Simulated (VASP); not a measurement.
# Mg₃Sb₂: density of states

Mg₃Sb₂ (space group P3̄m1, No. 164), with a = 4.596 Å and c = 7.275 Å. Computed with PBE in VASP (8 × 8 × 5 k-points). The cell was relaxed with PBE. Zero is the top of the valence band.

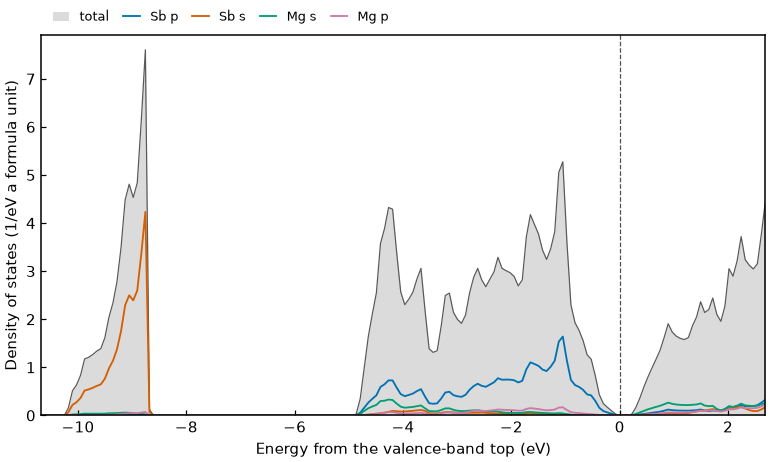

Between 0 and 0.19 eV the mesh has no states: that is the gap. The filled states reach without a break from zero down to about −4.9 eV and hold 12 electrons a formula unit. Below them, between −10.2 and −8.7 eV, lie states for 4 electrons: mainly Sb s (about 50 %). Gaps from PBE tend to be too small. The curves by orbital and the shares of the total count only what lies inside spheres round the atoms; the rest lies between them. The run leaves out spin–orbit coupling, which for Sb splits and shifts bands noticeably.

Run time: 12 s on 4 MPI ranks of Intel Xeon Platinum 8488C (Sapphire Rapids), shared host (VASP, SCF and DOS, PBE, Mg3Sb2, 5 atoms, k-mesh 8×8×5, cutoff 400 eV).
